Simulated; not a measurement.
# GaN (F-43m): O_i (void), q = 0, part 2 of 2

How does the lattice of GaN (F-43m) respond to O_i (void) at charge 0, and which states lie at the filling edge? The model is a cell of 54 host atoms with 1 O put in.

Plane-wave PAW DFT, r2SCAN; relaxation and single points of a defect supercell.

So far: Set-up; Geometry, r2SCAN.

### 2. Geometry, r2SCAN (continued)

Level of this step: plane-wave PAW DFT, r2SCAN; relaxation of all atoms of a defect supercell; PAW set soft_1.

Step by step (22 of 28):

```tsv
step	energy less that of the first step (eV)	largest force component (eV/Å)
1	0.0000	3.5223
2	-1.8508	1.4891
4	-2.4536	0.2722
5	-2.4667	0.0704
6	-2.4689	0.0850
7	-2.4709	0.1308
9	-2.5990	2.0049
10	-3.0723	1.8555
11	-3.4042	2.6624
13	-4.3524	0.9818
14	-4.6034	0.6891
15	-4.6796	0.3987
16	-4.7140	0.3389
18	-4.7250	0.1268
19	-4.7259	0.0124
20	-4.7259	0.0123
22	-4.7271	0.1445
23	-4.7431	0.2870
24	-4.7463	0.2995
25	-4.7581	0.2782
27	-4.7613	0.0418
28	-4.7617	0.0123
```

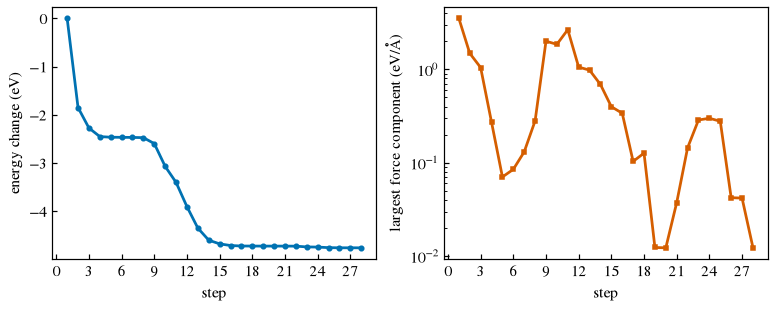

Energy and largest force along the relaxation.

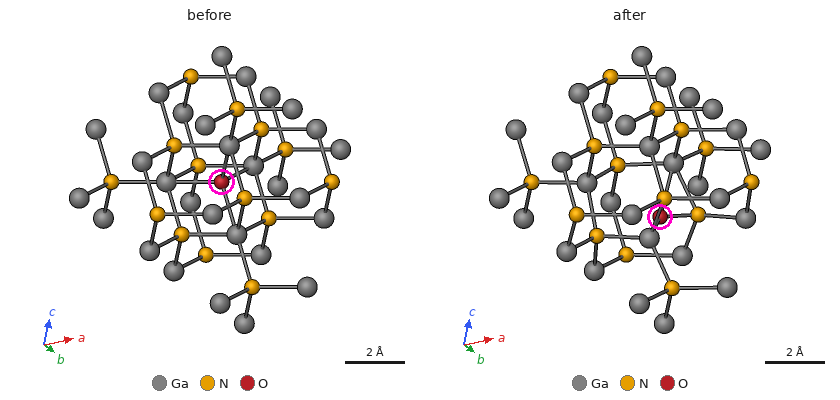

Before and after: the atoms that start within 5 Å of the centre. O55, which moves most, is ringed if it is among them.

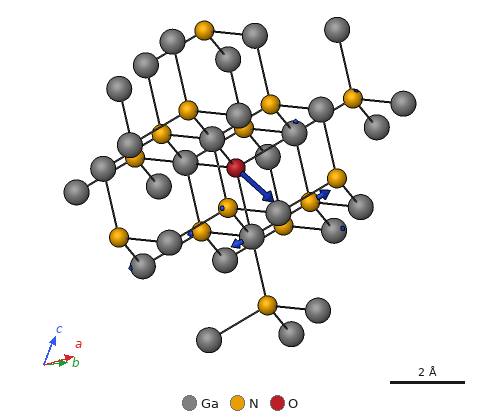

Displacements in the relaxation from the typed sites near the centre, scaled, the mean shift taken out; the longest in the cell stands for 1.49 Å.

The atoms that moved most (Å, from the sites as typed, ahead of the random displacement, the mean shift of all atoms taken out):

```tsv
atom	dx	dy	dz	length
O55	0.117	-0.537	1.383	1.488
N30	0.282	0.314	0.305	0.521
Ga29	-0.236	-0.242	-0.280	0.439
N12	-0.043	-0.120	-0.162	0.206
Ga25	0.102	0.093	-0.039	0.143
Ga11	-0.031	-0.066	-0.112	0.134
Ga35	0.083	0.020	0.077	0.115
N26	0.068	0.060	0.001	0.091
```

The largest force component ends at 0.0123 eV/Å, within the tolerance of 0.02 eV/Å. The energy fell by 4.76 eV, counted from the randomly displaced start.

Neighbours of O55 at the end:

```tsv
atom	distance (Å)
N30	1.457
Ga29	1.779
Ga25	2.097
N12	2.402
Ga35	2.405
N8	2.651
Ga7	2.756
N18	2.829
N24	2.880
```

Among the atoms that came to bonding distance: N30–O55 1.46 Å (from 2.25).

### 3. Single point

This run also reports how far each state near the gap is spread.

q0.point/input.yaml

```yaml
crystal:
  checkpoint: "../q0.relax.run"
  host: checkpoint
basis:
  ecutwfc: 500
  xc_grid: 2
hamiltonian:
  xc: r2scan
  pseudopotentials: { kind: paw, paw: { folder: soft_1 } }
kpoints:
  mp_grid: { grid: [2, 2, 2], shift: [0.5, 0.5, 0.5] }
scf:
  occupations: { method: fixed }
  max_iter: 100
output:
  forces: true
  eigenvalues: true
  charged_corrections:
    epsilon: 6.0
    static_epsilon: 10.56
    defect_position: [0.25, 0.25, 0.916667]
  eigenstates: { localisation: true }
  populations: true
  band_densities: [{ bands: [v1, v1] }, { bands: [c1, c1] }]
  write_density: true
  write_potential: true
  volumetric_format: npy
checkpoint:
  read: "../q0.relax.run"
  write: "../q0.point.run"
  compress: false
  write_wavefunctions: false
  write_every: 100000
```

The run is started by

```sh
dft run input.yaml --threads 4 --pin off --max-ram 7536MiB --backend cpu --events-out ev --progress --plain --runs-dir out
```

Numbers of over 12 decimals in the logs are rounded to 6 here.

The log of the run:

```text
[...]
crystal.checkpoint: the structure is that of <dir>, a `relax` run, at its step 28: its result, under r2scan at a charge of 0 e; 55 atoms read, 0 with a starting moment; crystal.structure_sha256 for this input is
[...]
Crystal: 55 atoms, lattice volume = 614.353 Å³
Basis set: ecut = 500 eV, 15593 PW (Γ), exchange–correlation on 144×144×144 points (8 copies of the dense FFT grid, shifted against one another)
Bands: 301, of which v1, the nominal top of the filled ones, is band 246 counted from 1 (245 counted from 0)
Symmetry: 1 space group operations
[...]
k-points: 4 of 8 (time reversal used)
[...]
Stability of the state it starts from, as read at its close in the unpolarized treatment: not read negative (Ritz values of 1 − χ₀K, real part plus size of imaginary part, from 0.99 to 1.3, by its mixing steps under no symmetry)
[...]
SCF iter   1: F=—  HF=-113325.955097 eV  |F-HF|=—  |Δ(HF+E_count)|=         —  Δρ=1.43e-6  dr2=1.14e-8  dr2_τ=1.48e-9  ethr=7.32e-12  ⟨swp⟩=3.0  Hψ=2972  notcnv=0
[...]
SCF iter   2: F=-113325.955097 eV  HF=-113325.955097 eV  |F-HF|=2.60e-9  |Δ(HF+E_count)|=   3.70e-9  Δρ=9.31e-7  dr2=5.17e-9  dr2_τ=1.75e-10  ethr=2.31e-12  ⟨swp⟩=6.0  Hψ=6114  notcnv=0
SCF 1 converged in 2 iterations: F = -113325.955097 eV  dr2 = 5.17e-9
[...]
SCF converged after 2 iterations
Free energy (F): -113325.955097 eV
[...]
Internal energy: -113325.955097 eV  (E = F + TS)
E sigma→0 (E₀):  -113325.955097 eV
Fermi energy:    9.761283 eV
[...]
--- Forces (eV/Å), atoms counted from 1 ---
  atom   1  Ga    -0.00039463     0.00008409    -0.00174863
  atom   2  N      0.00018480     0.00020762    -0.00074368
  [... 4 atoms left out ...]
  atom   7  Ga    -0.00331384     0.00163444     0.00220055
  atom   8  N      0.00200096     0.00096877    -0.00033752
  [... 3 atoms left out ...]
  atom  12  N     -0.00193603    -0.00447796    -0.00369439
  [... 6 atoms left out ...]
  atom  19  Ga     0.00083855    -0.00154250     0.00114093
  atom  20  N     -0.00018548     0.00013149    -0.00006090
  [... 3 atoms left out ...]
  atom  24  N     -0.00092745     0.00059234     0.00041335
  atom  25  Ga    -0.00849795    -0.00744865     0.00901863
  [... 3 atoms left out ...]
  atom  29  Ga     0.01128097     0.01006663     0.00968562
  [... 25 atoms left out ...]
  atom  55  O     -0.00270747    -0.00136327    -0.00033559
  max |Σ_I F_I| component: 4.26e-3 eV/Å
--- Band table (eV) ---
[...]
[... further k-points left out ...]
--- Löwdin populations: 55 sites ---
  site symbol       q [e]
     0     Ga     12.1631
     1      N      5.8050
  [... 4 atoms left out ...]
     6     Ga     12.1453
     7      N      5.8004
  [... 3 atoms left out ...]
    11      N      5.8064
  [... 6 atoms left out ...]
    18     Ga     12.1510
    19      N      5.8041
  [... 3 atoms left out ...]
    23      N      5.8142
    24     Ga     12.0914
  [... 3 atoms left out ...]
    28     Ga     12.1028
  [... 25 atoms left out ...]
    54      O      6.4910
  spilling = 0.001744 (of n_electrons = 492.000000)
--- Band densities, each state counted as filled ---
  window                                       electrons  max residual (eV)  cut levels
  bands: [v1, v1]                               2.000000            6.5e-10           0
  bands: [c1, c1]                               2.000000             1.4e-5           0
```

Wall time 98 s (4 threads of Arm Neoverse N1, shared host); peak memory 4.3 GiB; 6.4 min of CPU time.

States next to the filling edge at the first k-point, on the run's own zero (eigenstates.tsv). The participation number counts the atoms that a state is spread over, of 55; bands count from 0.

```tsv
spin	band	energy (eV)	occupation	participation	largest share on	share
both	240	8.952	2.00	35.1	N4	0.05
both	241	9.012	2.00	32.5	N12	0.08
both	242	9.342	2.00	24.2	O55	0.11
both	243	9.389	2.00	33.0	O55	0.05
both	244	9.567	2.00	14.6	N30	0.20
both	245	9.694	2.00	7.2	N30	0.28
both	246	12.382	0.00	53.1	N22	0.02
both	247	13.840	0.00	31.0	Ga29	0.12
both	248	14.064	0.00	51.4	Ga47	0.03
both	249	14.207	0.00	49.3	Ga47	0.03
both	250	14.338	0.00	46.9	Ga21	0.04
```

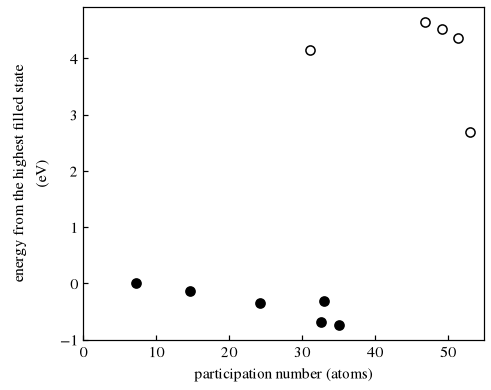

States next to the filling edge at the first k-point: energy against spread. Filled marks are occupied, open marks empty.

Under r2SCAN at the first k-point of a 2×2×2 shifted mesh, the highest filled state is spread over 7 of 55 atoms, and the lowest empty one, 2.69 eV above it, is spread over 53 of 55 atoms.

Valence electrons by atom (Löwdin), nearest atoms first, with the excess over far atoms of the same element, which can also hold differences between inequivalent host sites (the log counts sites from 0):

```tsv
atom	distance from the centre (Å)	electrons	excess
O55	1.49	6.491	-
Ga7	1.93	12.145	-0.015
Ga19	1.94	12.151	-0.009
Ga25	2.05	12.091	-0.069
Ga29	2.10	12.103	-0.058
N20	2.25	5.804	-0.004
N2	2.26	5.805	-0.003
N8	2.29	5.800	-0.008
```

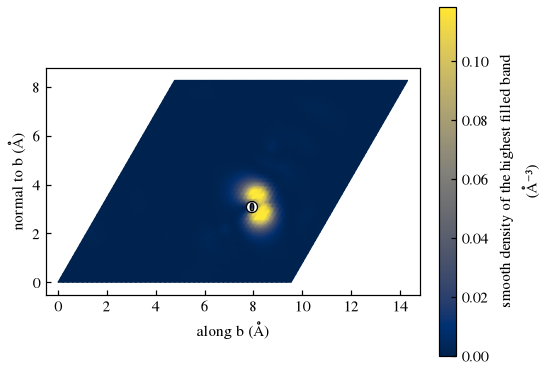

Smooth density of the highest filled band in the bc plane at fractional x = 0.250, through the centre, with atoms of O within 0.45 Å of it.

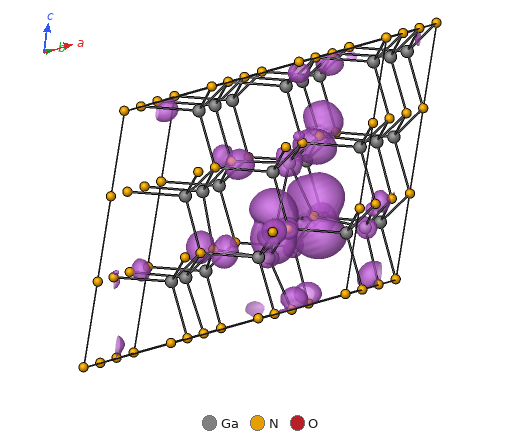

Surface of smooth density of the highest filled band = 0.017 Å⁻³, which holds about 70 % of the integral of its size. Bonds to atoms that aren't drawn are left out.

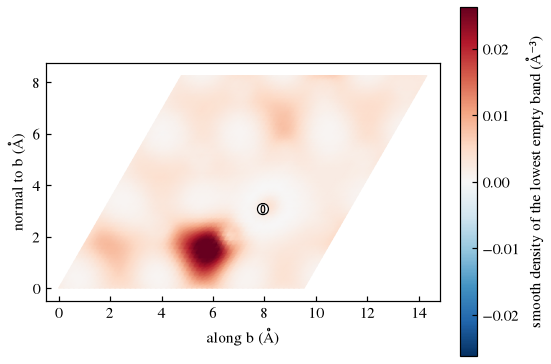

Smooth density of the lowest empty band in the bc plane at fractional x = 0.250, through the centre, with atoms of O within 0.45 Å of it.

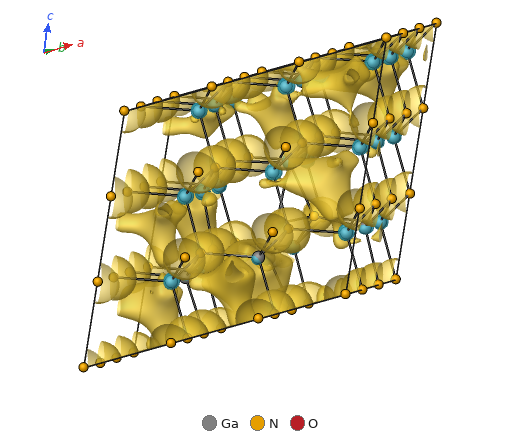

Surfaces of smooth density of the lowest empty band = ±0.0052 Å⁻³, which hold about 50 % of the integral of its size. The two colours are the two signs. Bonds to atoms that aren't drawn are left out.

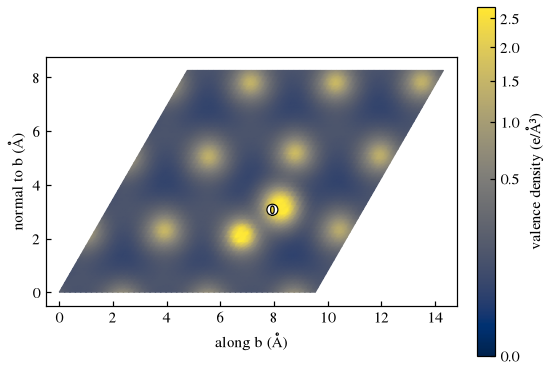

Valence density in the bc plane at fractional x = 0.250, through the centre, with atoms of O within 0.45 Å of it. It is the smooth field of the valence electrons, not physical close to the nuclei. The colour scale is stretched toward low values.

From the caveats of place-levels on the r2SCAN run of this state at a 2×2×2 shifted mesh, each cut to its opening words:

- charge 0: the far atoms show a dipole or second moment of the defect's charge, for which the correction takes or leaves out 0.085 eV: further moments aren't read, and [...]
- charge 0: its displacements don't fall off away from the defect: farther atoms stand 0.02 Å off the host's places

### 4. Summary of results

- charge: 0
- total moment: none, the run has no spin polarisation
- energy gained in the first finished relaxation of this state as set up: 4.76 eV, from the start as set up
- largest displacement from the places given at the start: 1.49 Å
- neighbours of O55: N 1.46, Ga 1.78, Ga 2.10, N 2.40, Ga 2.40, N 2.65 Å
- highest filled state at the first k-point: spread over 7 of 55 atoms
- lowest empty state at the first k-point: 2.69 eV above it, spread over 53 of 55 atoms

**Reading.** At charge 0 the cell relaxes by 4.76 eV from its start (a figure that depends in part on that start) in its first finished relaxation; after the last one (r2SCAN) atoms stand up to 1.49 Å from the places given at the start; at the first k-point the highest filled state is spread over 7 of 55 atoms and the lowest empty one lies 2.69 eV above it. place-levels (r2SCAN) holds charge 0 at 0 μB, and puts (0/−1) at 2.45 eV (no change of the lowest state) above the valence top, with a gap of 2.17 eV. The energy fell by 4.762 eV from the randomly displaced start; against the sites as typed, O55 ends farthest off, by 1.49 Å, once the mean shift is taken out. O55 ends 1.49 Å from where it was put, so the defect's name tells the start alone. What this leaves open: r2SCAN makes the gap too small and tends to spread out bound carriers.

[Logs are printed without paths, hosts, clocks, repeated set-up lines and the standing remarks that a program may print on its own settings, such as how far it seeks lower states.]

[Hosts, paths, dates, database ids (printed as entryN), source tags and the programs' standing remarks are cut or masked in the printed files.]

[A defect's name tells the site on which it was built; relaxed atoms can leave that site.]

[For some hosts the program warned that the k-mesh of the response run may be too coarse for force constants and the static dielectric constant; such warnings are not shown here.]
